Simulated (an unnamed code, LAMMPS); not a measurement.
**Charge trapping in glassy 85GeO2-15Li2O (mol %) (78 atoms)**

Does an extra electron or hole in glassy 85GeO2-15Li2O (mol %) (78 atoms) stay spread out, or do the atoms trap it?

Method: Kohn-Sham DFT, PBEsol, PAW (set soft_2), plane waves, in the unnamed code.

### 1. Starting point

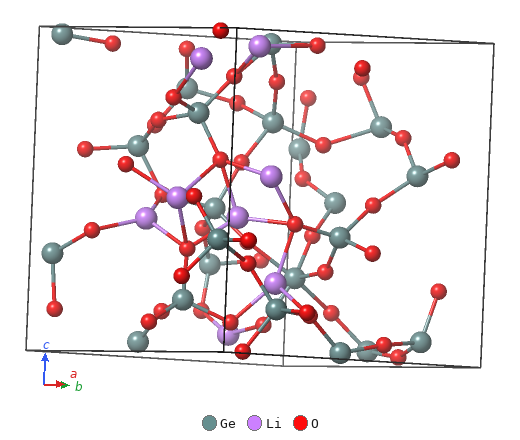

Start, viewed slightly off an axis; germanium teal, lithium purple, oxygen red. Bonds to atoms that aren't drawn are left out. Some periodic images of atoms are drawn too.

The cell holds 78 atoms: 22 Ge, 8 Li and 48 O. Its edges and angles: a = 10.446 Å, b = 10.446 Å, c = 10.446 Å, α = 90.0°, β = 90.0°, γ = 90.0°. 78 atoms (22 Ge, 8 Li, 48 O) placed at random at 3.6 g/cm³, melted at 4000 K for 10 ps at fixed volume with the Morse and Coulomb pair potential with partial charges (Pedone, Malavasi, Menziani, Cormack and Segre, J. Phys. Chem. B 110, 11780 (2006)). Quenched from 4000 K to 300 K at 10 K/ps and fixed volume, held 10 ps at zero pressure.

Limits known from the start: The quench rate of 10 K/ps is many orders above laboratory rates, so the cell is likely richer in defects and strain than a real sample. The starting topology of bonds comes from the classical model, and needn't be the one that DFT or experiment would give. Only the Γ point is sampled, in a cell whose shortest periodic width is 10 Å.

### 2. Single point at the start

A single point comes first, to see the forces before anything moves.

input.yaml

```yaml
crystal:
  lattice:
    - [10.44639, 0.0, 0.0]
    - [0.0, 10.44639, 0.0]
    - [0.0, 0.0, 10.44639]
  atoms:
    - { symbol: Ge, position: [0.10539, 0.00612, 0.30061] }
    - { symbol: Ge, position: [0.0449, 0.99427, 0.66921] }
    - { symbol: Ge, position: [0.29039, 0.69921, 0.73881] }
    - { symbol: Ge, position: [0.46051, 0.98903, 0.73898] }
    - { symbol: Ge, position: [0.23161, 0.53193, 0.46529] }
    - { symbol: Ge, position: [0.81111, 0.10582, 0.35186] }
    - { symbol: Ge, position: [0.73117, 0.93035, 0.58576] }
    - { symbol: Ge, position: [0.12308, 0.30838, 0.64618] }
    - { symbol: Ge, position: [0.6856, 0.6736, 0.38391] }
    - { symbol: Ge, position: [0.4064, 0.71917, 0.25922] }
    - { symbol: Ge, position: [0.30913, 0.93896, 0.50183] }
    - { symbol: Ge, position: [0.04543, 0.54872, 0.83547] }
    - { symbol: Ge, position: [0.82742, 0.33016, 0.14653] }
    - { symbol: Ge, position: [0.77494, 0.9361, 0.07416] }
    - { symbol: Ge, position: [0.42924, 0.30237, 0.74962] }
    - { symbol: Ge, position: [0.00505, 0.69557, 0.29891] }
    - { symbol: Ge, position: [0.78552, 0.61759, 0.02566] }
    - { symbol: Ge, position: [0.45861, 0.55055, 0.97446] }
    - { symbol: Ge, position: [0.45589, 0.97489, 0.04634] }
    - { symbol: Ge, position: [0.13048, 0.33313, 0.04319] }
    - { symbol: Ge, position: [0.05893, 0.04454, 0.9781] }
    - { symbol: Ge, position: [0.42386, 0.27543, 0.17182] }
    - { symbol: Li, position: [0.52276, 0.1633, 0.48188] }
    - { symbol: Li, position: [0.19621, 0.63141, 0.0808] }
    - { symbol: Li, position: [0.62621, 0.378, 0.95983] }
    - { symbol: Li, position: [0.6723, 0.40816, 0.55935] }
    - { symbol: Li, position: [0.60982, 0.48911, 0.23305] }
    - { symbol: Li, position: [0.5072, 0.41161, 0.43232] }
    - { symbol: Li, position: [0.28596, 0.2258, 0.41985] }
    - { symbol: Li, position: [0.64705, 0.13783, 0.91062] }
    - { symbol: O, position: [0.13207, 0.67888, 0.79628] }
    - { symbol: O, position: [0.89262, 0.93765, 0.63646] }
    - { symbol: O, position: [0.11316, 0.20086, 0.95725] }
    - { symbol: O, position: [0.50727, 0.39998, 0.10813] }
    - { symbol: O, position: [0.26212, 0.27626, 0.72598] }
    - { symbol: O, position: [0.89675, 0.57261, 0.90252] }
    - { symbol: O, position: [0.97596, 0.09801, 0.3488] }
    - { symbol: O, position: [0.4055, 0.94626, 0.88958] }
    - { symbol: O, position: [0.99436, 0.3223, 0.13686] }
    - { symbol: O, position: [0.08975, 0.59757, 0.40653] }
    - { symbol: O, position: [0.13528, 0.4726, 0.95388] }
    - { symbol: O, position: [0.62464, 0.96652, 0.02819] }
    - { symbol: O, position: [0.26523, 0.31662, 0.13782] }
    - { symbol: O, position: [0.4053, 0.868, 0.15888] }
    - { symbol: O, position: [0.75741, 0.2603, 0.01279] }
    - { symbol: O, position: [0.11791, 0.01404, 0.12927] }
    - { symbol: O, position: [0.73134, 0.06639, 0.48291] }
    - { symbol: O, position: [0.62808, 0.60052, 0.97257] }
    - { symbol: O, position: [0.89916, 0.01455, 0.99199] }
    - { symbol: O, position: [0.83848, 0.6863, 0.336] }
    - { symbol: O, position: [0.4418, 0.13355, 0.09734] }
    - { symbol: O, position: [0.04072, 0.64314, 0.15376] }
    - { symbol: O, position: [0.15872, 0.9251, 0.57488] }
    - { symbol: O, position: [0.40421, 0.04798, 0.57903] }
    - { symbol: O, position: [0.77371, 0.25483, 0.28404] }
    - { symbol: O, position: [0.45916, 0.41188, 0.86803] }
    - { symbol: O, position: [0.35799, 0.81844, 0.39474] }
    - { symbol: O, position: [0.18358, 0.36409, 0.49913] }
    - { symbol: O, position: [0.48628, 0.15909, 0.79104] }
    - { symbol: O, position: [0.80027, 0.77424, 0.05791] }
    - { symbol: O, position: [0.37066, 0.83665, 0.67558] }
    - { symbol: O, position: [0.34379, 0.57895, 0.3646] }
    - { symbol: O, position: [0.24768, 0.04679, 0.37456] }
    - { symbol: O, position: [0.27737, 0.59349, 0.61025] }
    - { symbol: O, position: [0.04367, 0.43116, 0.71618] }
    - { symbol: O, position: [0.78728, 0.49156, 0.1346] }
    - { symbol: O, position: [0.65833, 0.51906, 0.41739] }
    - { symbol: O, position: [0.37735, 0.64131, 0.86149] }
    - { symbol: O, position: [0.05191, 0.15776, 0.62904] }
    - { symbol: O, position: [0.45137, 0.26312, 0.32922] }
    - { symbol: O, position: [0.5687, 0.71264, 0.27897] }
    - { symbol: O, position: [0.62163, 0.95318, 0.7039] }
    - { symbol: O, position: [0.05813, 0.85206, 0.31939] }
    - { symbol: O, position: [0.68026, 0.80204, 0.48926] }
    - { symbol: O, position: [0.4956, 0.34427, 0.60755] }
    - { symbol: O, position: [0.38346, 0.62308, 0.11062] }
    - { symbol: O, position: [0.09084, 0.98516, 0.82649] }
    - { symbol: O, position: [0.77632, 0.99657, 0.23345] }
kpoints:
  mp_grid: { grid: [1, 1, 1] }
hamiltonian:
  xc: pbesol
scf:
  occupations: { method: fixed }
output:
  forces: true
```

Run with:

```
> dft run input.yaml --threads 4 --pin off --max-ram 8192MiB --backend cpu --events-out ev --progress --plain --runs-dir out
```

Numbers of over 12 decimals in the logs are rounded to 6 here.

Log:

```text
[...]
Pseudopotentials: kind: paw
Pseudopotential: Ge, paw, valence charge 14, recommended cutoff 420 eV (normal), Ge.paw
Pseudopotential: Li, paw, valence charge 3, recommended cutoff 420 eV (normal), Li.paw
Pseudopotential: O, paw, valence charge 6, recommended cutoff 420 eV (normal), O.paw
[... 3 lines on functional and potentials left out ...]
Crystal: 78 atoms, lattice volume = 1139.984 Å³
Basis set: ecut = 420 eV, 22143 PW (Γ), exchange–correlation on 144×144×144 points (8 copies of the dense FFT grid, shifted against one another)
Bands: 388, of which v1, the nominal top of the filled ones, is band 310 counted from 1 (309 counted from 0)
Symmetry: 1 space group operations
Space group: P1 (ITA 1), of the structure as read, at distance tolerance 1.0e-4 Å
k-points: 1
[... 9 lines on functional and potentials left out ...]
Initial density: superposition of atomic densities (neutral atoms: chi_scale 0, normalization atom), corrected by the library's trained network
Initial wavefunctions: pseudopotential atomic-orbital guess
[...]
SCF iter   1: F=—  HF=-122120.254941 eV  |F-HF|=—  |Δ(HF+E_count)|=         —  Δρ=1.18e-2  dr2=1.22e0  ethr=1.77e-3  ⟨swp⟩=5.0  Hψ=1287  notcnv=0  defer=76
preconditioner: auto → Resta (q_TF=auto, 2.465 Å⁻¹)  ε∞=2.7  [insulator: Δε(μ)=1.230 eV  Ē_g=20.628 eV  n_scr=256 (ndim 8)  ℏωp=27.0 eV  f_vac=0.248  ε∞_Penn≈2.7]
[...]
SCF iter   9: F=—  HF=-122119.914382 eV  |F-HF|=—  |Δ(HF+E_count)|=   1.64e-6  Δρ=2.92e-6  dr2=1.45e-7  ethr=2.88e-10  ⟨swp⟩=2.0  Hψ=475  notcnv=0  defer=72
SCF iter  10: F=-122119.914382 eV  HF=-122119.914382 eV  |F-HF|=5.18e-9  |Δ(HF+E_count)|=   2.97e-7  Δρ=2.30e-6  dr2=5.73e-8  ethr=1.61e-11  ⟨swp⟩=4.0  Hψ=1133  notcnv=0
SCF 1 converged in 10 iterations: F = -122119.914382 eV  dr2 = 5.73e-8
[...]
SCF converged after 10 iterations
Free energy (F): -122119.914382 eV
Harris-Foulkes:  -122119.914382 eV  (|F-HF|=5.18e-9)
Internal energy: -122119.914382 eV  (E = F + TS)
E sigma→0 (E₀):  -122119.914382 eV
Fermi energy:    3.923823 eV
--- Per-component energies (eV) ---
[...]
Σ components = -122119.914382   (vs F -122119.914382, Δ=0.00e0)
--- Forces (eV/Å), atoms counted from 1 ---
  atom   1  Ge    -0.96147959    -0.65412591    -1.88158366
  atom   2  Ge     0.07577902     1.26230968    -0.14005014
  atom   3  Ge    -0.05288918    -0.05242342    -1.50052374
  atom   4  Ge    -0.92982831     0.23383042    -1.14891134
[...]
atom  78  O     -0.68980486    -1.55940039    -1.01454047
  max |Σ_I F_I| component: 6.98e-5 eV/Å
```

It took 6.2 s on 4 threads of Intel Xeon Platinum 8488C (Sapphire Rapids), shared host; peak memory 1.5 GiB.

The r.m.s. force at the start is 1.2 eV/Å.

### 3. Relaxation

The atoms are relaxed in the fixed cell, aiming at the force tolerance of the input.

input.yaml

```yaml
crystal:
  lattice:
    - [10.44639, 0.0, 0.0]
    - [0.0, 10.44639, 0.0]
    - [0.0, 0.0, 10.44639]
  atoms:
    [... the 78 atom lines of step 2 ...]
kpoints:
  mp_grid: { grid: [1, 1, 1] }
hamiltonian:
  xc: pbesol
scf:
  occupations: { method: fixed }
output:
  forces: true
relax:
  f_tol: 0.05
  max_steps: 120
```

Log:

```text
[...]
Crystal: 78 atoms, lattice volume = 1139.984 Å³
Basis set: ecut = 420 eV, 22143 PW (Γ), exchange–correlation on 144×144×144 points (8 copies of the dense FFT grid, shifted against one another)
Bands: 388, of which v1, the nominal top of the filled ones, is band 310 counted from 1 (309 counted from 0)
Symmetry: 1 space group operations
[...]
k-points: 1
[...]
SCF iter   1: F=—  HF=-122120.254941 eV  |F-HF|=—  |Δ(HF+E_count)|=         —  Δρ=1.18e-2  dr2=1.22e0  ethr=1.77e-3  ⟨swp⟩=5.0  Hψ=1287  notcnv=0  defer=76
[...]
SCF iter   7: F=-122119.914379 eV  HF=-122119.914374 eV  |F-HF|=5.08e-6  |Δ(HF+E_count)|=   4.29e-5  Δρ=2.22e-5  dr2=6.42e-6  ethr=7.56e-9  ⟨swp⟩=4.0  Hψ=896  notcnv=0
SCF 1 converged in 7 iterations: F = -122119.914379 eV  dr2 = 6.42e-6
[...]
relax step   1: F+E_penalty+E_count = -122119.91437929 eV  Δ(F+E_penalty+E_count) = +0.000e0 eV  max|allowed force component| = 4.220e0 eV/Å  Δτ_max = 0.0000 Å  (7 SCF iters, dr2 threshold 6.25e-5 eV, accepted)
[...]
relax step   2: F+E_penalty+E_count = -122124.59290692 eV  Δ(F+E_penalty+E_count) = -4.679e0 eV  max|allowed force component| = 2.286e0 eV/Å  Δτ_max = 0.1791 Å  (8 SCF iters, dr2 threshold 1.00e-4 eV, accepted)
[...]
relax step   3: F+E_penalty+E_count = -122127.31011877 eV  Δ(F+E_penalty+E_count) = -2.717e0 eV  max|allowed force component| = 5.171e-1 eV/Å  Δτ_max = 0.1951 Å  (7 SCF iters, dr2 threshold 1.00e-4 eV, accepted)
relax step   4: F+E_penalty+E_count = -122127.74929475 eV  Δ(F+E_penalty+E_count) = -4.392e-1 eV  max|allowed force component| = 3.666e-1 eV/Å  Δτ_max = 0.2000 Å  (8 SCF iters, dr2 threshold 1.67e-5 eV, accepted)
relax step   5: F+E_penalty+E_count = -122127.98728160 eV  Δ(F+E_penalty+E_count) = -2.380e-1 eV  max|allowed force component| = 2.451e-1 eV/Å  Δτ_max = 0.1959 Å  (8 SCF iters, dr2 threshold 8.40e-6 eV, accepted)
relax step   6: F+E_penalty+E_count = -122128.06810305 eV  Δ(F+E_penalty+E_count) = -8.082e-2 eV  max|allowed force component| = 1.789e-1 eV/Å  Δτ_max = 0.2000 Å  (7 SCF iters, dr2 threshold 2.69e-5 eV, accepted)
relax step   7: F+E_penalty+E_count = -122128.09631728 eV  Δ(F+E_penalty+E_count) = -2.821e-2 eV  max|allowed force component| = 9.475e-2 eV/Å  Δτ_max = 0.0409 Å  (6 SCF iters, dr2 threshold 1.43e-5 eV, accepted)
relax step   8: F+E_penalty+E_count = -122128.03320931 eV  Δ(F+E_penalty+E_count) = +6.311e-2 eV  max|allowed force component| = 2.552e-1 eV/Å  Δτ_max = 0.2000 Å  (9 SCF iters, dr2 threshold 2.52e-6 eV, rejected (line search))
relax step   9: F+E_penalty+E_count = -122128.12470013 eV  Δ(F+E_penalty+E_count) = -2.838e-2 eV  max|allowed force component| = 7.901e-2 eV/Å  Δτ_max = 0.0790 Å  (10 SCF iters, accepted)
relax step  10: F+E_penalty+E_count = -122128.13703495 eV  Δ(F+E_penalty+E_count) = -1.233e-2 eV  max|allowed force component| = 9.825e-2 eV/Å  Δτ_max = 0.1000 Å  (9 SCF iters, accepted)
relax step  11: F+E_penalty+E_count = -122128.14490107 eV  Δ(F+E_penalty+E_count) = -7.866e-3 eV  max|allowed force component| = 7.450e-2 eV/Å  Δτ_max = 0.0801 Å  (6 SCF iters, dr2 threshold 6.71e-6 eV, accepted)
relax step  12: F+E_penalty+E_count = -122128.15167555 eV  Δ(F+E_penalty+E_count) = -6.774e-3 eV  max|allowed force component| = 7.033e-2 eV/Å  Δτ_max = 0.0879 Å  (6 SCF iters, dr2 threshold 3.19e-6 eV, accepted)
relax step  13: F+E_penalty+E_count = -122128.15844839 eV  Δ(F+E_penalty+E_count) = -6.773e-3 eV  max|allowed force component| = 6.119e-2 eV/Å  Δτ_max = 0.0660 Å  (6 SCF iters, dr2 threshold 2.84e-6 eV, accepted)
relax step  14: F+E_penalty+E_count = -122128.16614126 eV  Δ(F+E_penalty+E_count) = -7.693e-3 eV  max|allowed force component| = 7.538e-2 eV/Å  Δτ_max = 0.0609 Å  (7 SCF iters, dr2 threshold 2.83e-6 eV, accepted)
relax step  15: F+E_penalty+E_count = -122128.17456593 eV  Δ(F+E_penalty+E_count) = -8.425e-3 eV  max|allowed force component| = 8.128e-2 eV/Å  Δτ_max = 0.0655 Å  (7 SCF iters, dr2 threshold 4.30e-6 eV, accepted)
relax step  16: F+E_penalty+E_count = -122128.18175887 eV  Δ(F+E_penalty+E_count) = -7.193e-3 eV  max|allowed force component| = 9.053e-2 eV/Å  Δτ_max = 0.0730 Å  (6 SCF iters, dr2 threshold 6.61e-6 eV, accepted)
relax step  17: F+E_penalty+E_count = -122128.18189837 eV  Δ(F+E_penalty+E_count) = -1.395e-4 eV  max|allowed force component| = 2.026e-1 eV/Å  Δτ_max = 0.1183 Å  (7 SCF iters, dr2 threshold 8.20e-6 eV, accepted)
relax step  18: F+E_penalty+E_count = -122128.16208493 eV  Δ(F+E_penalty+E_count) = +1.981e-2 eV  max|allowed force component| = 2.807e-1 eV/Å  Δτ_max = 0.1924 Å  (7 SCF iters, dr2 threshold 4.10e-5 eV, rejected (line search))
relax step  19: F+E_penalty+E_count = -122128.20422602 eV  Δ(F+E_penalty+E_count) = -2.233e-2 eV  max|allowed force component| = 2.180e-1 eV/Å  Δτ_max = 0.0962 Å  (11 SCF iters, accepted)
relax step  20: F+E_penalty+E_count = -122128.23417966 eV  Δ(F+E_penalty+E_count) = -2.995e-2 eV  max|allowed force component| = 2.886e-1 eV/Å  Δτ_max = 0.0960 Å  (6 SCF iters, dr2 threshold 4.75e-5 eV, accepted)
relax step  21: F+E_penalty+E_count = -122128.25186835 eV  Δ(F+E_penalty+E_count) = -1.769e-2 eV  max|allowed force component| = 4.529e-1 eV/Å  Δτ_max = 0.1452 Å  (7 SCF iters, dr2 threshold 8.33e-5 eV, accepted)
relax step  22: F+E_penalty+E_count = -122128.30359564 eV  Δ(F+E_penalty+E_count) = -5.173e-2 eV  max|allowed force component| = 2.065e-1 eV/Å  Δτ_max = 0.2000 Å  (6 SCF iters, dr2 threshold 1.00e-4 eV, accepted)
relax step  23: F+E_penalty+E_count = -122128.32293254 eV  Δ(F+E_penalty+E_count) = -1.934e-2 eV  max|allowed force component| = 2.269e-1 eV/Å  Δτ_max = 0.0763 Å  (6 SCF iters, dr2 threshold 8.87e-6 eV, accepted)
relax step  24: F+E_penalty+E_count = -122128.33712656 eV  Δ(F+E_penalty+E_count) = -1.419e-2 eV  max|allowed force component| = 1.438e-1 eV/Å  Δτ_max = 0.0548 Å  (6 SCF iters, dr2 threshold 1.07e-5 eV, accepted)
relax step  25: F+E_penalty+E_count = -122128.35223577 eV  Δ(F+E_penalty+E_count) = -1.511e-2 eV  max|allowed force component| = 1.525e-1 eV/Å  Δτ_max = 0.2000 Å  (7 SCF iters, dr2 threshold 8.32e-6 eV, accepted)
relax step  26: F+E_penalty+E_count = -122128.37951681 eV  Δ(F+E_penalty+E_count) = -2.728e-2 eV  max|allowed force component| = 1.565e-1 eV/Å  Δτ_max = 0.0907 Å  (6 SCF iters, dr2 threshold 9.35e-6 eV, accepted)
relax step  27: F+E_penalty+E_count = -122128.44061349 eV  Δ(F+E_penalty+E_count) = -6.110e-2 eV  max|allowed force component| = 1.468e-1 eV/Å  Δτ_max = 0.1950 Å  (6 SCF iters, dr2 threshold 2.45e-5 eV, accepted)
relax step  28: F+E_penalty+E_count = -122128.49481204 eV  Δ(F+E_penalty+E_count) = -5.420e-2 eV  max|allowed force component| = 1.805e-1 eV/Å  Δτ_max = 0.1947 Å  (6 SCF iters, dr2 threshold 1.90e-5 eV, accepted)
relax step  29: F+E_penalty+E_count = -122128.48820357 eV  Δ(F+E_penalty+E_count) = +6.608e-3 eV  max|allowed force component| = 3.687e-1 eV/Å  Δτ_max = 0.2000 Å  (6 SCF iters, dr2 threshold 2.87e-5 eV, rejected (line search))
relax step  30: F+E_penalty+E_count = -122128.52347249 eV  Δ(F+E_penalty+E_count) = -2.866e-2 eV  max|allowed force component| = 1.631e-1 eV/Å  Δτ_max = 0.1000 Å  (9 SCF iters, accepted)
relax step  31: F+E_penalty+E_count = -122128.54705195 eV  Δ(F+E_penalty+E_count) = -2.358e-2 eV  max|allowed force component| = 8.520e-2 eV/Å  Δτ_max = 0.1000 Å  (6 SCF iters, dr2 threshold 2.17e-5 eV, accepted)
relax step  32: F+E_penalty+E_count = -122128.55682737 eV  Δ(F+E_penalty+E_count) = -9.775e-3 eV  max|allowed force component| = 9.447e-2 eV/Å  Δτ_max = 0.1168 Å  (9 SCF iters, accepted)
relax step  33: F+E_penalty+E_count = -122128.55967316 eV  Δ(F+E_penalty+E_count) = -2.846e-3 eV  max|allowed force component| = 7.238e-2 eV/Å  Δτ_max = 0.0423 Å  (8 SCF iters, accepted)
relax step  34: F+E_penalty+E_count = -122128.56248687 eV  Δ(F+E_penalty+E_count) = -2.814e-3 eV  max|allowed force component| = 3.601e-2 eV/Å  Δτ_max = 0.0153 Å  (6 SCF iters, dr2 threshold 3.07e-6 eV, accepted)
relax step  35: F+E_penalty+E_count = -122128.56248692 eV  Δ(F+E_penalty+E_count) = -5.536e-8 eV  max|allowed force component| = 3.603e-2 eV/Å  Δτ_max = 0.0000 Å  (3 SCF iters, accepted)
relax step  36: F+E_penalty+E_count = -122128.56440974 eV  Δ(F+E_penalty+E_count) = -1.923e-3 eV  max|allowed force component| = 2.579e-2 eV/Å  Δτ_max = 0.0456 Å  (8 SCF iters, accepted)
[...]
relax step  37: F+E_penalty+E_count = -122128.56563903 eV  Δ(F+E_penalty+E_count) = -1.229e-3 eV  max|allowed force component| = 3.200e-2 eV/Å  Δτ_max = 0.0617 Å  (8 SCF iters, accepted)
SCF converged after 8 iterations
Free energy (F): -122128.565639 eV
[...]
Internal energy: -122128.565639 eV  (E = F + TS)
E sigma→0 (E₀):  -122128.565639 eV
Fermi energy:    3.124262 eV
[...]
--- Forces (eV/Å), atoms counted from 1 ---
  atom   1  Ge    -0.00564142     0.00771026    -0.00374767
  atom   2  Ge     0.00016256    -0.00215919     0.00318092
  atom   3  Ge     0.01094007     0.00416068     0.01575266
  atom   4  Ge    -0.00818506    -0.00645320     0.00143592
  atom   5  Ge    -0.00629644     0.00659793     0.00367673
  atom   6  Ge    -0.00093213     0.00258400     0.00253434
  atom   7  Ge     0.01282136    -0.00410812    -0.00152080
  atom   8  Ge    -0.00290968    -0.00544185     0.02095273
  atom   9  Ge     0.00532542    -0.01493121    -0.00452838
  atom  10  Ge     0.00244124    -0.00245245     0.03200369
  atom  11  Ge     0.00410132     0.01437566    -0.00214509
  atom  12  Ge    -0.00538357     0.01122068     0.00790204
  atom  13  Ge     0.00147462    -0.00067897    -0.00237178
  atom  14  Ge    -0.01082338    -0.00447670    -0.00151653
[...]
atom  77  O      0.00244697     0.00007688    -0.00528124
  atom  78  O      0.00237308     0.00124085    -0.00694051
  max |Σ_I F_I| component: 1.16e-4 eV/Å
--- Relaxed structure (37 steps of the walk, 34 accepted, 0 SCFs on fresh bases) ---
  F+E_penalty+E_count = -122128.56563903 eV   max|allowed force component| = 3.200e-2 eV/Å
  atoms:
    - { symbol: Ge, position: [0.097534, -0.018417, 0.272428] }
    - { symbol: Ge, position: [0.040875, 1.014147, 0.665234] }
    - { symbol: Ge, position: [0.300368, 0.689947, 0.751751] }
    - { symbol: Ge, position: [0.449747, 0.987221, 0.738407] }
[...]
- { symbol: O, position: [0.733247, 0.953033, 0.232424] }
```

Run time: 3 min. Hardware: 4 threads; peak memory 1.5 GiB.

The relaxation converged after 37 steps, 8.65 eV below its start, with a largest force component of 0.032 eV/Å.

(Continued in part 2 of 3.)

[Logs are printed without paths, hosts, clocks, repeated set-up lines and the standing remarks that a program may print on its own settings, such as how far it seeks lower states.]

[Hosts, paths, dates, database ids (printed as entryN), source tags and the programs' standing remarks are cut or masked in the printed files.]
